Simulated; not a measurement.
# Ga₂O₃: how far functionals differ on the gap

Ga₂O₃, monoclinic, space group C2/m (No. 12), with a = 12.214 Å, b = 3.037 Å, c = 5.798 Å and β = 103.8°. Every run used the same cell, in the unnamed code. The cell is the measured one.

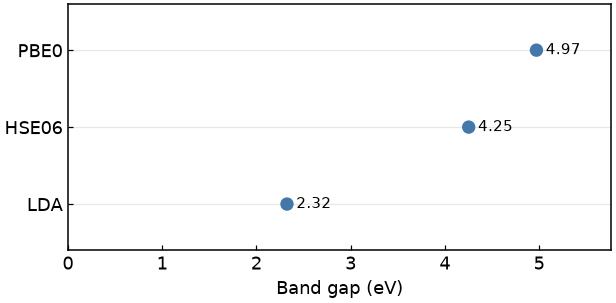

LDA gives the smallest gap, 2.32 eV, and PBE0 the largest, 4.97 eV.

Values given without a source come from calculations.

Measured cost of this study's runs, whether or not they are used above (unnamed code, LDA, Ga2O3, 10 atoms, cutoff 420 eV), all on 1 × NVIDIA GB200 with 16 threads of Arm Neoverse V2, shared host:

| run | k-mesh | dense mesh | runs | wall time |
| --- | --- | --- | --- | --- |
| SCF | 6×6×4 | – | 1 | 1.5 s |
| relaxation of atoms | 10×10×6 | – | 1 | 7.1 s |
| SCF, dense-mesh levels and bands, from a saved state | 10×10×6 | 12×12×6 | 1 | 3.2 s |
| SCF and states at listed k-points, from a saved state | 10×10×6 | – | 3 | 1.9 to 2.2 s each |
